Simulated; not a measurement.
# The substitutional impurity W_Si in SiO2 (P3_121) at charge 0, part 2 of 2

One charge state (0) of a substitutional impurity in SiO2 (P3_121), run in a cell of 72 host atoms with 1 Si taken out and 1 W put in.

Plane-wave PAW DFT, r2SCAN; relaxation and single points of a defect supercell.

So far: Set-up; Relaxation, r2SCAN.

### 3. Single point

Level of this step: plane-wave PAW DFT, r2SCAN; single point of a neutral defect supercell on the structure relaxed with r2SCAN; PAW set soft_1.

Defect states can disperse in a cell of this size, so the energy is taken again at a 2×2×2 shifted mesh, on the relaxed structure. This run also reports how far each state near the gap is spread, and the spin density at the nuclei.

The sampling is now a 2×2×2 shifted mesh.

q0_M2.point/input.yaml

```yaml
crystal:
  checkpoint: "../q0_M2.relax.run"
  host: checkpoint
basis:
  ecutwfc: 500
  xc_grid: 2
hamiltonian:
  xc: r2scan
  pseudopotentials: { kind: paw, paw: { folder: soft_1 } }
kpoints:
  mp_grid: { grid: [2, 2, 2], shift: [0.5, 0.5, 0.5] }
magnetization:
  spin_polarized: true
  initial_magnetization: 2
  spin_locking: { lock_magnetization: hard }
scf:
  occupations: { method: fermi_dirac, width: 0.01 }
  max_iter: 80
output:
  forces: true
  eigenvalues: true
  charged_corrections:
    epsilon: [2.49, 2.49, 2.52]
    static_epsilon: [4.64, 4.64, 4.86]
    defect_position: [0.265514, 0.265514, 0.5]
  eigenstates: { localisation: true }
  populations: true
  efg: {}
  band_densities: [{ bands: [v1, v1] }, { bands: [c1, c1] }]
  write_density: true
  write_potential: true
  volumetric_format: npy
  elf: true
checkpoint:
  read: "../q0_M2.relax.run"
  write: "../q0_M2.point.run"
  compress: false
  write_wavefunctions: false
  write_every: 100000
```

Run with:

```
$ dft run input.yaml --threads 4 --pin off --max-ram 15073MiB --backend cpu --events-out ev --progress --plain --runs-dir out
```

Numbers of over 12 decimals in the logs are rounded to 6 here.

What it wrote:

```text
[...]
crystal.checkpoint: the structure is that of <dir>, a `relax` run, at its step 10: its result, under r2scan at a charge of 0 e; 72 atoms read, 1 with a starting moment; crystal.structure_sha256 for this input is
W: output.efg is read without spin–orbit coupling, which moves field gradients at and beside such atoms by some per cent and up to a factor of two; PAW files take it under magnetization.noncollinear and magnetization.spin_orbit
[...]
Crystal: 72 atoms, lattice volume = 908.797 Å³
Basis set: ecut = 500 eV, 23025 PW (Γ), exchange–correlation on 144×144×160 points (8 copies of the dense FFT grid, shifted against one another)
Bands: 270, of which v1, the nominal top of the filled ones, is band 197 counted from 1 (196 counted from 0)
Symmetry: 1 space group operations
[...]
k-points: 4 of 8 (time reversal used)
[...]
Stability of the state it starts from, as read at its close in the collinear treatment: not read, because the mixer in use, unlike msr1, does not test its closes by its own steps (another_mixer); its run was given moments
Starting moments: Σ|m| = 2 μB on 1 of 72 sites; this step starts from the density that it was given
[...]
SCF iter   5: F=-52475.631003 eV  HF=-52475.631003 eV  |F-HF|=6.66e-9  |Δ(HF+E_count)|=   5.08e-8  Δρ=1.36e-6 (↑1.27e-6 ↓1.36e-6)  dr2=5.57e-8  dr2_τ=5.19e-10  dr2_m=1.07e-9  M=2.000 μB ∫|m|=2.075 μB  ethr=2.54e-11  ⟨swp⟩=12.6  Hψ=14357  notcnv=0
SCF 1 converged in 5 iterations: F = -52475.631003 eV  dr2 = 5.57e-8
[...]
this state was not tested for a lower state beside it, because the mixer in use, unlike msr1, does not test its closes by its own steps (another_mixer; see scf.mixing.algorithm and scf.lower_state_search)
SCF converged after 5 iterations
Magnetization: 2.0000 μB (198.0000 up, 196.0000 down)
Absolute magnetization: 2.0792 μB (∫|ρ↑−ρ↓|, with the PAW one-centre terms)
[...]
Per-site moments (μB) at R_I (Å): [(1.27243066732355e-5, 0.666037), (0.00234624, 0.660454), (-1.0267518852887277e-5, 0.664120), [... 69 left out ...]
Free energy (F): -52475.631003 eV
[...]
Internal energy: -52475.631003 eV  (E = F + TS)
E sigma→0 (E₀):  -52475.631003 eV
Fermi energy:    7.287749 (↑ 7.353067, ↓ 5.223140) eV
[...]
--- Forces (eV/Å), atoms counted from 1 ---
  atom   1  Si     0.00168925     0.00243776     0.00044282
  atom   2  Si    -0.01701222    -0.00258494    -0.00663732
  [... 1 atom left out ...]
  atom   4  O      0.00645841    -0.00339500     0.01448056
  [... 3 atoms left out ...]
  atom   8  O      0.00466262     0.00184476     0.00345826
  atom   9  O     -0.01123764    -0.00463134     0.00588252
  atom  10  W      0.00267382     0.00696991    -0.00904796
  [... 1 atom left out ...]
  atom  12  Si     0.00717725    -0.01635247     0.00651617
  [... 1 atom left out ...]
  atom  14  O      0.00052593    -0.00679338    -0.00137712
  [... 1 atom left out ...]
  atom  16  O     -0.00495721     0.00156831    -0.01210647
  [... 13 atoms left out ...]
  atom  30  Si    -0.00126793     0.00325955     0.00548041
  [... 7 atoms left out ...]
  atom  38  Si     0.00098692    -0.00076774    -0.00388304
  [... 34 atoms left out ...]
  max |Σ_I F_I| component: 8.19e-4 eV/Å
--- PAW observables at the nuclei: V_zz in 10²¹ V/m², potentials from the cell's mean, atoms counted from 1 ---
  [... 2 lines on atoms farther from the defect left out ...]
  atom   2  Si V_zz =    -0.570691   η = 0.2862   by run symmetry: allowed
            electrostatic potential = -1354.573766 V   contact ρ = 12845.625179 e/Å³   contact ρ_s (e/Å³): all electrons +0.166514, valence +0.166140
  [... 2 lines on atoms farther from the defect left out ...]
  atom   4  O  V_zz =    +5.887154   η = 0.4562   by run symmetry: allowed
[...]
atom   8  O  V_zz =    +9.219066   η = 0.1304   by run symmetry: allowed
[...]
atom   9  O  V_zz =    +6.757371   η = 0.3022   by run symmetry: allowed
[...]
atom  10  W  V_zz =   +26.522001   η = 0.0630   by run symmetry: allowed
[...]
atom  12  Si V_zz =    -0.572317   η = 0.2936   by run symmetry: allowed
[...]
atom  14  O  V_zz =    +6.758752   η = 0.3022   by run symmetry: allowed
[...]
atom  16  O  V_zz =    +5.870225   η = 0.4605   by run symmetry: allowed
[...]
atom  30  Si V_zz =    -0.826051   η = 0.9685   by run symmetry: allowed
[...]
atom  38  Si V_zz =    -0.826595   η = 0.9687   by run symmetry: allowed
[...]
--- Band table (eV; the first three rows and the last of 8) ---
[...]
[... further k-points left out ...]
--- Löwdin populations: 72 sites ---
  site symbol       q [e]    m [muB]
     0     Si      2.1975     0.0001
     1     Si      2.2295     0.0057
  [... 1 atom left out ...]
     3      O      6.7159     0.0492
  [... 3 atoms left out ...]
     7      O      6.7943    -0.0004
     8      O      6.7261     0.0844
     9      W     12.3856     1.6746
  [... 1 atom left out ...]
    11     Si      2.2296     0.0057
  [... 1 atom left out ...]
    13      O      6.7259     0.0845
  [... 1 atom left out ...]
    15      O      6.7158     0.0492
  [... 13 atoms left out ...]
    29     Si      2.2359     0.0025
  [... 7 atoms left out ...]
    37     Si      2.2359     0.0025
  [... 34 atoms left out ...]
  spilling = 0.013133 (of n_electrons = 394.000000)
--- Band densities, each state counted as filled ---
  window                                       electrons  max residual (eV)  cut levels
  bands: [v1, v1]                    1.000000 + 1.000000             1.5e-4           0
  bands: [c1, c1]                    1.000000 + 1.000000             1.4e-4           0
```

The job ended after 4.4 min (4 threads of Arm Neoverse V1, shared host; peak memory 6.3 GiB; 16 min of CPU time).

Under r2SCAN at a 2×2×2 shifted mesh the largest force component on this structure is 0.02 eV/Å.

States next to the filling edge at the first k-point, on the run's own zero (eigenstates.tsv). The participation number counts the atoms that a state is spread over, of 72; bands count from 0.

```tsv
spin	band	energy (eV)	occupation	participation	largest share on	share
down	190	2.129	1.00	38.7	O14	0.05
down	191	2.150	1.00	39.4	O49	0.05
down	192	2.172	1.00	37.1	O14	0.07
down	193	2.199	1.00	40.1	O68	0.06
down	194	2.216	1.00	33.3	O14	0.07
down	195	2.245	1.00	27.3	O9	0.11
down	196	8.200	0.00	2.4	W10	0.63
down	197	8.618	0.00	2.3	W10	0.65
down	198	8.985	0.00	2.7	W10	0.58
down	199	8.996	0.00	2.8	W10	0.57
down	200	9.683	0.00	12.9	W10	0.25
up	192	2.148	1.00	32.5	O23	0.07
up	193	2.192	1.00	35.4	O68	0.07
up	194	2.193	1.00	41.4	O35	0.04
up	195	2.221	1.00	39.4	O63	0.05
up	196	5.866	1.00	2.5	W10	0.60
up	197	6.388	1.00	2.5	W10	0.61
up	198	8.323	0.00	2.8	W10	0.58
up	199	8.421	0.00	2.8	W10	0.58
up	200	9.219	0.00	3.3	W10	0.52
up	201	9.627	0.00	55.7	W10	0.05
up	202	10.287	0.00	46.2	W10	0.06
```

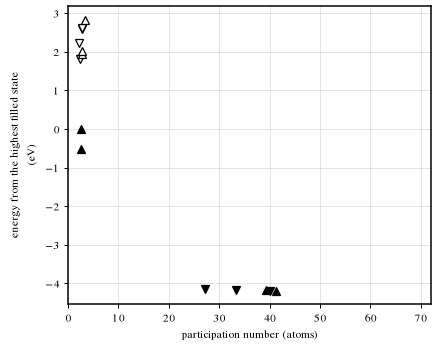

States next to the filling edge at the first k-point: energy against spread. Filled marks are occupied, open marks empty; triangles up and down are the spins.

Under r2SCAN at the first k-point of a 2×2×2 shifted mesh, the highest filled state is spin up, spread over 3 of 72 atoms, and the lowest empty one, 1.81 eV above it, is spin down, spread over 2 of 72 atoms.

Valence electrons by atom (Löwdin), nearest atoms first, with the excess over far atoms of the same element, which can also hold differences between inequivalent host sites (the log counts sites from 0):

```tsv
atom	distance from the centre (Å)	electrons	excess
W10	0.01	12.386	-
O4	1.88	6.716	-0.075
O16	1.89	6.716	-0.075
O9	1.92	6.726	-0.065
O14	1.93	6.726	-0.065
Si38	3.16	2.236	0.036
Si30	3.17	2.236	0.036
Si2	3.19	2.230	0.030
```

The largest moments in the atoms' spheres: W10 0.74, O14 0.07, O9 0.07, O4 0.04, O16 0.04, Si30 0.00 μB.

Contact couplings A = (2/3) μ0 ge μB gN μN ρs / (2S h), for each element's most abundant magnetic isotope:

```tsv
atom	isotope	distance from the centre (Å)	contact spin density (e/Å³)	A (MHz)
Si38	29Si	3.16	0.223	-14.7
Si30	29Si	3.17	0.223	-14.7
Si2	29Si	3.19	0.167	-11.0
Si12	29Si	3.19	0.167	-11.0
W10	183W	0.01	0.431	6.0
O14	17O	1.93	0.116	-5.2
O9	17O	1.92	0.115	-5.2
O16	17O	1.89	0.0592	-2.7
O4	17O	1.88	0.0587	-2.6
O32	17O	3.46	0.0380	-1.7
```

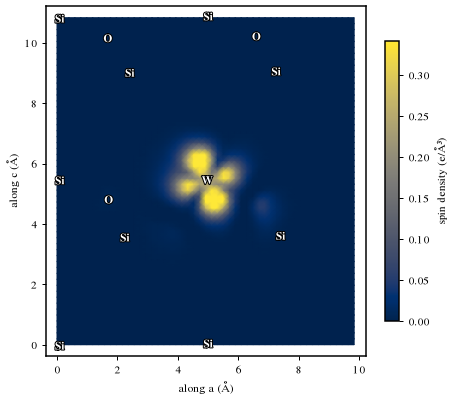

Spin density in the ac plane at fractional y = 0.266, through the centre, with atoms of Si and W and O within 0.45 Å of it.

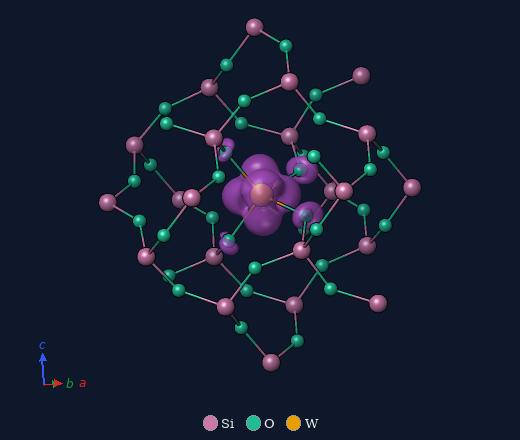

Surface of spin density = 0.074 e/Å³, which holds about 70 % of the integral of its size. Atoms within 5.5 Å of the centre are drawn.

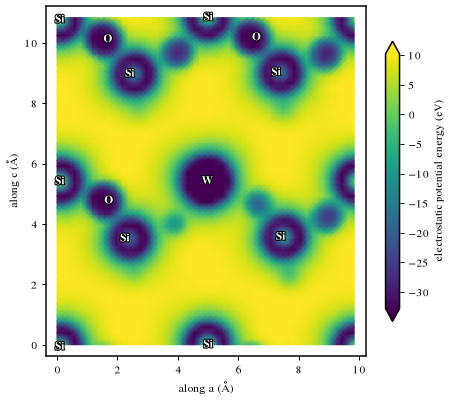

Electrostatic potential energy in the ac plane at fractional y = 0.266, through the centre, with atoms of Si and W and O within 0.45 Å of it. With pseudopotentials it is smooth inside the atoms' cores, unlike the true potential.

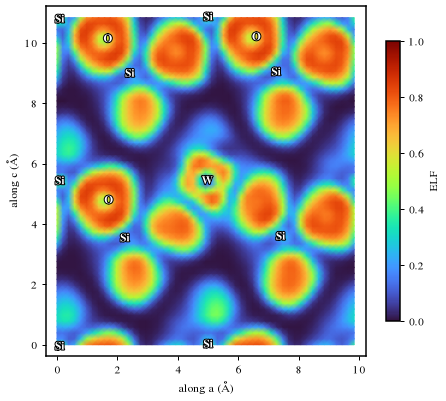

ELF in the ac plane at fractional y = 0.266, through the centre, with atoms of Si and W and O within 0.45 Å of it. It is the smooth field of the valence electrons, not physical close to the nuclei.

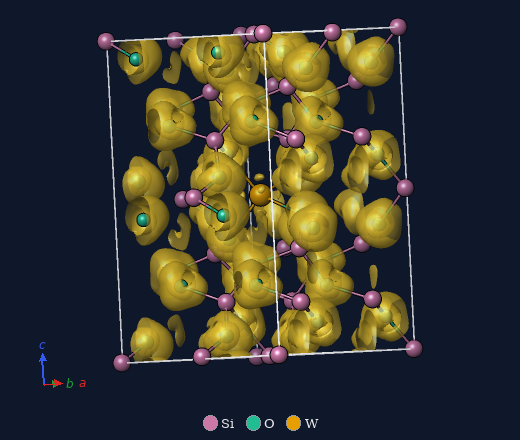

Surface of ELF = 0.79. Bonds to atoms that aren't drawn are left out.

### 4. What came out

```json
{
  "charge": "0",
  "total moment": "2.00 μB, locked in the input",
  "energy over the lowest state of this charge, uncorrected": "0.05 eV",
  "energy gained in the first finished relaxation of this state as set up": "10.01 eV, from the randomly displaced start",
  "largest displacement from the ideal sites": "0.42 Å",
  "neighbours of W10": "O 1.88, O 1.88, O 1.92, O 1.92, Si 3.16, Si 3.16, Si 3.19, Si 3.19 Å",
  "move of W10 off its site": "0.00 Å",
  "highest filled state at the first k-point": "spin up, spread over 3 of 72 atoms",
  "lowest empty state at the first k-point": "1.81 eV above it, spin down, spread over 2 of 72 atoms",
  "largest contact hyperfine coupling": "-14.7 MHz (29Si, Si38)"
}
```

What this shows: At charge 0 the cell relaxes by 10.01 eV from its start (a figure that depends in part on that start) in its first finished relaxation; after the last one (r2SCAN) atoms stand up to 0.42 Å from the ideal sites; at the first k-point the highest filled state is spread over 3 of 72 atoms and the lowest empty one lies 1.81 eV above it. Another run of this charge, with another spin or start, lies 0.05 eV lower under r2SCAN at a 2×2×2 shifted mesh, a margin that sampling or further relaxation can turn. The energy fell by 10.013 eV from the randomly displaced start; against the sites as typed, O9 ends farthest off, by 0.42 Å, once the mean shift is taken out. Limits: r2SCAN makes the gap too small and tends to spread out bound carriers; spin–orbit coupling, which can matter with heavy atoms, is left out.

[Logs are printed without paths, hosts, clocks, repeated set-up lines and the standing remarks that a program may print on its own settings, such as how far it seeks lower states.]

[Hosts, paths, dates, database ids (printed as entryN), source tags and the programs' standing remarks are cut or masked in the printed files.]

[A defect's name tells the site on which it was built; relaxed atoms can leave that site.]

[For some hosts the program warned that the k-mesh of the response run may be too coarse for force constants and the static dielectric constant; such warnings are not shown here.]
